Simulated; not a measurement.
# Field-gradient calculation, with input and output: MgMn4ZnS8 (part 1 of 2)

The run: field-gradient calculation of MgMn4ZnS8 (Cm, 14 atoms in the cell). Method and program: DFT, PBE, plane-wave PAW, default files, scalar-relativistic, spin-polarised.

The structure derives from a Materials Project entry. Figures and captions count atoms from 1; the log counts them from 0 in places.

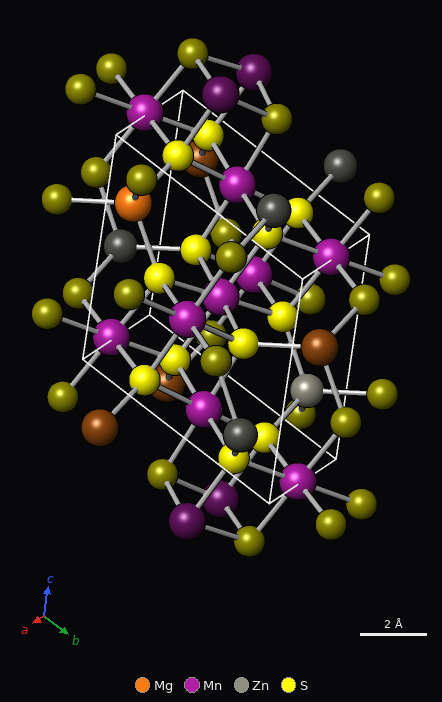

Figure 1. The structure (ball-and-stick view of the reduced cell, seen slightly off an axis; neighbours outside the cell are drawn fainter). Near neighbours in the crystal (not all of them lie inside the picture): Mg has 4 S at 2.42 Å; Mn has 6 S at 2.43 to 2.48 Å; Zn has 4 S at 2.38 Å; S has 3 Mn at 2.46 to 2.48 Å and 1 Zn at 2.38 Å; S has 1 Mg at 2.42 Å and 3 Mn at 2.43 to 2.45 Å.

## Summary

- outcome: converged
- space group (tolerance 0.01 Å): Cm (8)
- electrons treated: 130
- free energy: −28064.1233 eV
- Fermi energy: 7.879 eV
- net moment of the cell: 15.84 μB
- integrated absolute moment: 16.36 μB
- pressure: −0.36 GPa
- field gradient V_zz (10²¹ V/m²): Mg −0.0927, Mn −0.36, Mn −0.38, Mn −0.39, Mn −0.38, Zn 0.26, S 1.89, S 1.87 (the first 8 of 14 sites)
- largest force (length of the vector): 0.059 eV/Å
- hardware: 1 thread of Intel Xeon @ 2.50GHz (Skylake/Cascade Lake), 189 GiB of memory available, shared host
- wall time: 12 min
- peak memory: 1.5 GiB

## Remarks

The electronic state found may not be the lowest one. Warnings of the run: another magnetic order may lie lower.

## The input
```yaml
crystal:
  lattice:
    - [6.2747176444, -3.6056508829, 0.0]
    - [6.2747176444, 3.6056508829, 0.0]
    - [-4.1437698316, 0.0, 5.9107510361]
  atoms:
    - { symbol: Mg, position: [0.86391828, 0.86391828, 0.09212866] }
    - { symbol: Mn, position: [0.49093174, 0.49093174, 0.97397942], spin: 4.0 }
    - { symbol: Mn, position: [0.99058309, 0.48966933, 0.47045983], spin: 4.0 }
    - { symbol: Mn, position: [0.4899197, 0.4899197, 0.47075056], spin: 4.0 }
    - { symbol: Mn, position: [0.48966933, 0.99058309, 0.47045983], spin: 4.0 }
    - { symbol: Zn, position: [0.1145212, 0.1145212, 0.84509361] }
    - { symbol: S, position: [0.25046396, 0.25046396, 0.71412486] }
    - { symbol: S, position: [0.71179272, 0.2497353, 0.71286918] }
    - { symbol: S, position: [0.2497353, 0.71179272, 0.71286918] }
    - { symbol: S, position: [0.24939266, 0.24939266, 0.24834169] }
    - { symbol: S, position: [0.72751304, 0.72751304, 0.68264759] }
    - { symbol: S, position: [0.27435645, 0.72992457, 0.23361545] }
    - { symbol: S, position: [0.72992457, 0.27435645, 0.23361545] }
    - { symbol: S, position: [0.72838896, 0.72838896, 0.23163769] }
magnetization:
  spin_polarized: true
kpoints:
  mp_grid: { grid: [5, 5, 5] }
scf:
  occupations: { method: fermi_dirac, width: 0.02 }
hamiltonian:
  xc: pbe
  pseudopotentials: { kind: paw }
output:
  forces: true
  stress: true
  populations: true
  efg:
    quadrupole_moments_barn: { Mg: 0.1994, Mn: 0.33, Zn: 0.122, S: -0.0694 }
    contact_densities: true
  write_density: true
  write_potential: true
  elf: true
  volumetric_format: npy
```

Run as:
```bash
dft run input.yaml --threads 1 --pin off --max-ram 3072MiB --backend cpu --events-out ev --progress --plain --runs-dir out
```

## What the program printed
```
Engine: dft, x86_64-unknown-linux-gnu
Pseudopotentials: kind: paw
Pseudopotential: Mg, paw, valence charge 10, recommended cutoff 420 eV (normal), Mg.paw
Pseudopotential: Mn, paw, valence charge 15, recommended cutoff 420 eV (normal), Mn.paw
Pseudopotential: Zn, paw, valence charge 12, recommended cutoff 420 eV (normal), Zn.paw
Pseudopotential: S, paw, valence charge 6, recommended cutoff 420 eV (normal), S.paw
Functional definition: PBE
  parameter kappa = 0.804
  parameter beta = 0.06672455060314922
  exchange = pbe_x(kappa = kappa, mu = beta*pi^2/3)
  correlation = pbe_c(beta = beta)
Crystal: 14 atoms, lattice volume = 267.455 Å³
Basis set: ecut = 420 eV, 5157 PW (Γ), exchange–correlation on 100×100×100 points (8 copies of the dense FFT grid, shifted against one another)
Bands: 88, of which v1, the nominal top of the filled ones, is band 65 counted from 1 (64 counted from 0)
Symmetry: 2 space group operations
Space group: Cm (ITA 8), of the structure as read, at distance tolerance 6.4e-5 Å
Magnetic group: BNS 8.32 (UNI 39), of the structure as read, at distance tolerance 6.4e-5 Å
k-points: 39 of 125 (time reversal used)
Non-local potential: Mg, projectors of the file, l = 0: 3, l = 1: 2, l = 2: 1
Non-local potential: Mn, projectors of the file, l = 0: 3, l = 1: 2, l = 2: 3, l = 3: 1
Non-local potential: Zn, projectors of the file, l = 0: 2, l = 1: 2, l = 2: 3, l = 3: 1
Non-local potential: S, projectors of the file, l = 0: 2, l = 1: 2, l = 2: 2
PAW form: soft (Blöchl's): semilocal exchange-correlation on the pseudo side does not see the compensation charge
PAW one-centre angular grid: Mg, 110 points (default); XC on 64 Gauss nodes
PAW one-centre angular grid: Mn, 590 points (default); XC on 64 Gauss nodes
PAW one-centre angular grid: Zn, 590 points (default); XC on 64 Gauss nodes
PAW one-centre angular grid: S, 110 points (default); XC on 64 Gauss nodes
Initial density: superposition of atomic densities (chi_scale 0.1, normalization cell, long waves kept (reshape's long-wave potential 0.02 eV rms))
Starting moments: Σ|m| = 16 μB on 4 of 14 sites
Initial wavefunctions: pseudopotential atomic-orbital guess
Functional: x = pbe(κ = 0.804, μ = 0.2195149727645171), c = pbe(β = 0.06672455060314922)
SCF iter   1: F=—  HF=-28063.961202 eV  |F-HF|=—  |Δ(HF+E_count)|=         —  Δρ=4.48e-2 (↑4.48e-2 ↓2.93e-2)  dr2=1.82e1  dr2_m=4.49e-1  M=15.315 μB ∫|m|=16.010 μB  β_m=0.30  ethr=3.10e-3  ⟨swp⟩=6.0  Hψ=25061  notcnv=0  defer=91
Mixer restart at iter 1: flushing history
preconditioner: auto → Kerker (q_TF=auto, 2.419 Å⁻¹)  [metal: Δε(μ)=0.013 eV  Ē_g=8.422 eV  σ=0.020 eV  W_gap=0.16  n_scr=58 (ndim 8)  ℏωp=21.5 eV  f_vac=0.000  D(μ)=10.47/eV (n_scr^D=64)]
spin=Collinear: Kerker preconditioning applied to the charge; magnetization (m = ρ↑ − ρ↓) channel mixes plain (no charge-response kernel on spin).
SCF iter   2: F=—  HF=-28064.537998 eV  |F-HF|=—  |Δ(HF+E_count)|=   5.77e-1  Δρ=1.95e-2 (↑1.95e-2 ↓1.68e-2)  dr2=6.13e0  dr2_m=1.37e-1  M=15.499 μB ∫|m|=16.070 μB  β_m=0.41  ethr=3.10e-3  ⟨swp⟩=3.3  Hψ=13285  notcnv=0  defer=631
SCF iter   3: F=—  HF=-28064.481343 eV  |F-HF|=—  |Δ(HF+E_count)|=   5.67e-2  Δρ=8.73e-3 (↑7.68e-3 ↓8.73e-3)  dr2=1.98e0  dr2_m=2.09e-2  M=15.618 μB ∫|m|=16.109 μB  β_m=0.60  ethr=3.10e-3  ⟨swp⟩=2.2  Hψ=8862  notcnv=0  defer=634
SCF iter   4: F=—  HF=-28063.994840 eV  |F-HF|=—  |Δ(HF+E_count)|=   4.87e-1  Δρ=5.49e-3 (↑5.49e-3 ↓4.24e-3)  dr2=2.32e-1  dr2_m=3.44e-3  M=15.779 μB ∫|m|=16.234 μB  β_m=0.80  ethr=1.52e-3  ⟨swp⟩=3.0  Hψ=10773  notcnv=0  defer=631
SCF iter   5: F=—  HF=-28064.117039 eV  |F-HF|=—  |Δ(HF+E_count)|=   1.22e-1  Δρ=1.98e-3 (↑1.55e-3 ↓1.98e-3)  dr2=2.66e-2  dr2_m=4.36e-3  M=15.835 μB ∫|m|=16.343 μB  β_m=0.90  ethr=1.78e-4  ⟨swp⟩=2.9  Hψ=12287  notcnv=0  defer=640
SCF iter   6: F=—  HF=-28064.133420 eV  |F-HF|=—  |Δ(HF+E_count)|=   1.64e-2  Δρ=2.00e-3 (↑2.00e-3 ↓1.79e-3)  dr2=2.39e-2  dr2_m=3.13e-4  M=15.835 μB ∫|m|=16.364 μB  β_m=0.70  ethr=2.05e-5  ⟨swp⟩=2.5  Hψ=11108  notcnv=0  defer=640
SCF iter   7: F=—  HF=-28064.121605 eV  |F-HF|=—  |Δ(HF+E_count)|=   1.18e-2  Δρ=5.53e-4 (↑4.87e-4 ↓5.53e-4)  dr2=2.71e-3  dr2_m=4.90e-5  M=15.842 μB ∫|m|=16.369 μB  β_m=0.74  ethr=1.84e-5  ⟨swp⟩=2.0  Hψ=11994  notcnv=0  defer=640
SCF iter   8: F=—  HF=-28064.122565 eV  |F-HF|=—  |Δ(HF+E_count)|=   9.60e-4  Δρ=2.52e-4 (↑2.52e-4 ↓2.48e-4)  dr2=7.60e-4  dr2_m=2.91e-5  M=15.840 μB ∫|m|=16.365 μB  β_m=0.87  ethr=2.08e-6  ⟨swp⟩=2.0  Hψ=10844  notcnv=0  defer=640
SCF iter   9: F=—  HF=-28064.123259 eV  |F-HF|=—  |Δ(HF+E_count)|=   6.94e-4  Δρ=5.31e-4 (↑5.31e-4 ↓8.31e-5)  dr2=7.20e-4  dr2_m=1.67e-4  M=15.837 μB ∫|m|=16.361 μB  β_m=0.63  ethr=5.85e-7  ⟨swp⟩=2.0  Hψ=12671  notcnv=0  defer=640
SCF iter  10: F=—  HF=-28064.123225 eV  |F-HF|=—  |Δ(HF+E_count)|=   3.41e-5  Δρ=4.31e-5 (↑4.31e-5 ↓3.68e-5)  dr2=1.53e-5  dr2_m=4.46e-7  M=15.838 μB ∫|m|=16.361 μB  β_m=0.81  ethr=5.54e-7  ⟨swp⟩=2.0  Hψ=12443  notcnv=0  defer=640
SCF iter  11: F=—  HF=-28064.123289 eV  |F-HF|=—  |Δ(HF+E_count)|=   6.39e-5  Δρ=1.33e-5 (↑1.33e-5 ↓1.22e-5)  dr2=2.16e-6  dr2_m=3.23e-8  M=15.837 μB ∫|m|=16.361 μB  β_m=0.91  ethr=1.18e-8  ⟨swp⟩=2.0  Hψ=10374  notcnv=0  defer=640
SCF iter  12: F=—  HF=-28064.123293 eV  |F-HF|=—  |Δ(HF+E_count)|=   4.02e-6  Δρ=1.63e-5 (↑1.63e-5 ↓4.82e-6)  dr2=8.65e-7  dr2_m=1.61e-7  M=15.837 μB ∫|m|=16.360 μB  β_m=0.88  ethr=1.66e-9  ⟨swp⟩=2.0  Hψ=10385  notcnv=0  defer=640
SCF iter  13: F=—  HF=-28064.123293 eV  |F-HF|=—  |Δ(HF+E_count)|=   1.80e-7  Δρ=1.32e-5 (↑1.32e-5 ↓2.89e-6)  dr2=5.28e-7  dr2_m=1.04e-7  M=15.838 μB ∫|m|=16.360 μB  β_m=0.73  ethr=6.65e-10  ⟨swp⟩=2.0  Hψ=11050  notcnv=0  defer=640
SCF iter  14: F=—  HF=-28064.123293 eV  |F-HF|=—  |Δ(HF+E_count)|=   1.35e-8  Δρ=2.68e-6 (↑2.68e-6 ↓1.66e-6)  dr2=4.78e-8  dr2_m=5.87e-9  M=15.838 μB ∫|m|=16.361 μB  β_m=0.86  ethr=4.06e-10  ⟨swp⟩=2.0  Hψ=10012  notcnv=0  defer=640
SCF iter  15: F=—  HF=-28064.123293 eV  |F-HF|=—  |Δ(HF+E_count)|=   1.65e-8  Δρ=5.03e-6 (↑5.03e-6 ↓1.84e-6)  dr2=1.44e-7  dr2_m=7.43e-9  M=15.838 μB ∫|m|=16.361 μB  β_m=0.81  ethr=3.68e-11  ⟨swp⟩=2.0  Hψ=9357  notcnv=0  defer=640
SCF iter  16: F=-28064.123293 eV  HF=-28064.123293 eV  |F-HF|=3.45e-8  |Δ(HF+E_count)|=   8.50e-9  Δρ=2.50e-6 (↑2.50e-6 ↓8.19e-7)  dr2=3.75e-8  dr2_m=1.89e-9  M=15.838 μB ∫|m|=16.361 μB  ethr=3.68e-11  ⟨swp⟩=13.3  Hψ=47183  notcnv=0
SCF 1 converged in 16 iterations: F = -28064.123293 eV  dr2 = 3.75e-8
  greatest PAW one-centre occupation: 1.002 electrons in one spin orbital (limit 2), on the Mn atom at site 3 (counted from 0), in its partial waves of l = 1
```

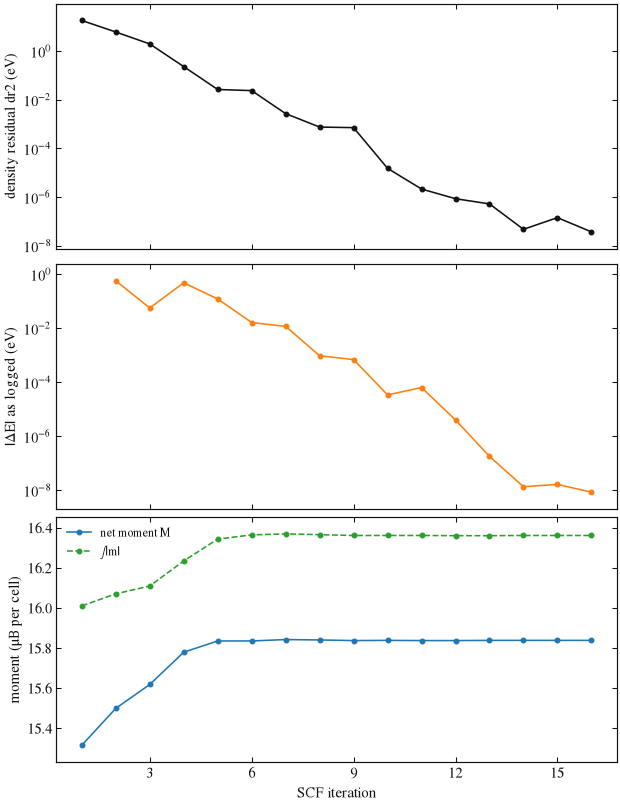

Figure 2. Convergence of the self-consistent field: density residual dr2, size of the energy change and magnetic moment against the SCF iteration. The residual comes down, with one marked jump up, by a factor of about 3, at step 15. The net moment goes from 15.3 to 15.8 μB per cell.

```
WARN: an SCF from antiferromagnetic starting moments (0.00, -4.00, -4.00, 4.00, 4.00, 0.00, 0.00, 0.00, 0.00, 0.00, 0.00, 0.00, 0.00, 0.00 Bohr magnetons, atom by atom) was not made, by what the run has read of turns of its moments that order reads lower: the deck asks for what bars it, or types moments that do (magnetization.spin_polarized, in the input reference, names some of the keys), or the run goes by scf.lower_state_search: light, the default, which as a rule tries one only behind a close that has lost an order of both signs, or on which an open d or half-filled 4f shell of a PAW file has lost a moment that was set nearer to Hund's than to what is left; or, under a Hubbard U, one that names an f shell that the input leaves bare beside given moments, or a larger moment for a shell of low spin that is given one. standard, with a start from the atoms, tries one behind each close (in a relaxation, ahead of its steps or at their end). To set out from that order, type those moments (crystal.atoms[].spin; where shells were raised to Hund's moment, beside crystal.symmetry.detect: false) under scf.lower_state_search: light. The bands of the close that named these starting moments, or of the one ahead of a search that led to it (under cold or Methfessel-Paxton smearing those of the Gaussian ahead of it) read a cost of -99.79 meV for the turn to them, carried on from a small turn (-99.79 by the pairs of d shells alone)
SCF converged after 16 iterations
Magnetization: 15.8376 μB (72.9188 up, 57.0812 down)
Absolute magnetization: 16.3587 μB (∫|ρ↑−ρ↓|, with the PAW one-centre terms)
Spin contamination: 0.4724 ħ² per cell (⟨S²⟩ above its minimum at these occupations)
Per-site moments (μB) at R_I (Å): [(0.02920174466273325, 0.9984097293368749), (3.5947030152613717, 1.0043291207934844), (3.606009533210741, 1.0029401628214982), (3.617505029575406, 1.0064748789341131), (3.606009533210741, 1.0029401628214982), (0.03648685459810273, 0.9806231336773771), (-0.020770414426542955, 0.9810183753926888), (-0.021245772507272914, 0.9806231336773771), (-0.021245772507272866, 0.9806231336773771), (-0.021500771329656887, 0.9832336874473407), (-0.008820172538152997, 0.9984097293368749), (-0.007527607987136878, 0.9995379849247432), (-0.007527607987137047, 0.9995379849247432), (-0.007498875097507443, 0.9996978095713807)]
Free energy (F): -28064.123293 eV
Harris-Foulkes:  -28064.123293 eV  (|F-HF|=3.45e-8)
Internal energy: -28064.110286 eV  (E = F + TS)
E sigma→0 (E₀):  -28064.116789 eV
Entropy (-TS):   -0.013008 eV (-0.929 meV/atom)
Fermi energy:    7.879185 eV
--- Per-component energies (eV) ---
  E_band       = -1679.893989
  E_kinetic    = 2257.340462
  E_local      = -15524.129229  (includes V_loc(G=0)·N_el)
  E_nonlocal   = 1924.807231
  E_hartree    = 6347.957174
  E_xc         = -1390.366948
  E_vxc        = -1360.870851  (∫ρ·V_xc dr)
  E_paw        = -12133.705897  (= ΣΔE_a)
  E_vpaw       = -1672.951395  (= ΣTr[D̂ρ^β])
  E_aug_tail   = -0.000372  (compensation charges beyond the density's cutoff)
  E_ewald      = -9546.012707
  E_smearing   = -0.013008  (= −TS)
  E_closure    = -0.000000  (closes the sum)
  Σ components = -28064.123293   (vs F -28064.123293, Δ=0.00e0)
--- Forces (eV/Å), atoms counted from 1 ---
  atom   1  Mg    -0.00222900     0.00000000     0.01013898
  atom   2  Mn     0.00046311    -0.00000000    -0.04095956
  atom   3  Mn     0.00993471    -0.01891876     0.00391731
  atom   4  Mn    -0.02136952     0.00000000     0.00486660
  atom   5  Mn     0.00993471     0.01891876     0.00391731
  atom   6  Zn     0.00439815    -0.00000000     0.00423320
  atom   7  S      0.02539656     0.00000000    -0.02399117
  atom   8  S     -0.00604589     0.01615696    -0.01880052
  atom   9  S     -0.00604589    -0.01615696    -0.01880052
  atom  10  S     -0.00268314    -0.00000000     0.03907433
  atom  11  S     -0.00559679     0.00000000     0.00657461
  atom  12  S      0.02356068    -0.05418120     0.00608108
  atom  13  S      0.02356068     0.05418120     0.00608108
  atom  14  S     -0.05327673    -0.00000000     0.01766034
  max |Σ_I F_I| component: 6.95e-6 eV/Å
--- Stress (GPa, compression-positive) ---
       -0.325065      -0.000000       0.041868
       -0.000000      -0.374239       0.000000
        0.041868       0.000000      -0.379246
  P = ⅓ Tr σ = -0.3595 GPa (-3.595 kbar)
```
